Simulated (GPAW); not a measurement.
# The P K absorption edge of BaRu₂P₂ in polarised light

BaRu₂P₂ in the tetragonal space group I4/mmm, a = 4.037 Å and c = 12.309 Å. The absorbing P atom has four Ru at 2.31 Å as nearest neighbours. GPAW gave the spectrum, with LDA and dipole transitions into the empty bands. One of the 20 atoms of the repeated cell carries a core hole, and the excited electron sits in the lowest empty state. Each line is drawn as a Gaussian of 0.9 eV full width that widens to 3.5 eV at 25 eV.

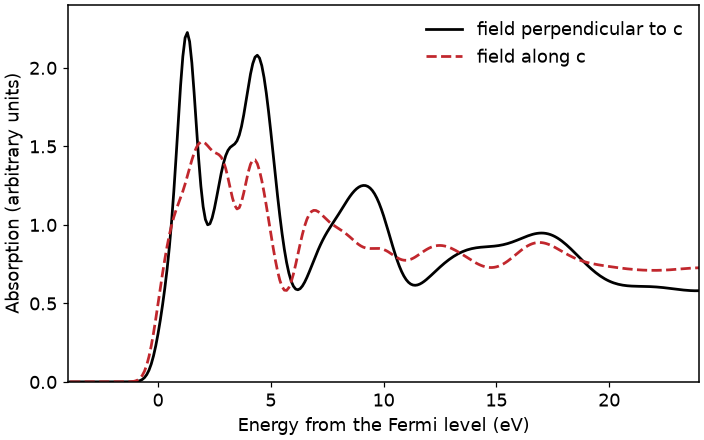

The highest maximum belongs to the field perpendicular to c, at 1.3 eV; the curve for the field along c peaks at 2.0 eV with 69 % of that height. At a K edge the field picks out the empty p states that point along it, so the difference shows how these are oriented. The curves are means over the equivalent atoms of the cell. Only 6.8 Å part a hole from its images, so a larger cell could change the shape somewhat. Whether BaRu₂P₂ takes this structure at room conditions isn't tested here.

Unless a measurement is named, the values are calculated.

Measured cost of the runs behind these results (GPAW, LDA, BaP2Ru2, cutoff 430 eV), all on 4 MPI ranks of Arm Neoverse V2, shared host:

| run | atoms | k-mesh | spectrum's k-mesh | empty bands | core hole | wall time |
| --- | --- | --- | --- | --- | --- | --- |
| SCF | 5 | 9×9×9 | – | – | – | 69 s |
| core-level spectrum | 20 | 4×3×3 | 5×4×4 | 281 | XCH | 19 min |
